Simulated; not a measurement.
# Atomic motion in the optical modes of Co

Cobalt (Co, space group P6₃/mmc, No. 194). Drawn are two of the zone-centre modes. The arrows give direction and relative size of each atom's displacement. Modes computed with LDA by linear response (a plane-wave cutoff of 420 eV and 24 × 24 × 16 k-points), at the computed lattice constants.

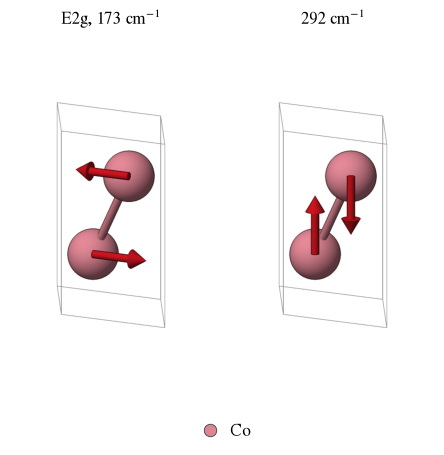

The E2g mode at 173 cm⁻¹ is twofold, so the motion can also point elsewhere. The mode at 292 cm⁻¹.

The run is spin-polarised and ferromagnetic; other magnetic orders weren't compared here.

Cost of the run (DFPT phonons, LDA, spin-polarised, Co, 2 atoms, k-mesh 24×24×16, cutoff 420 eV): 1.7 min of wall time on 4 threads of Arm Neoverse V2, shared host.
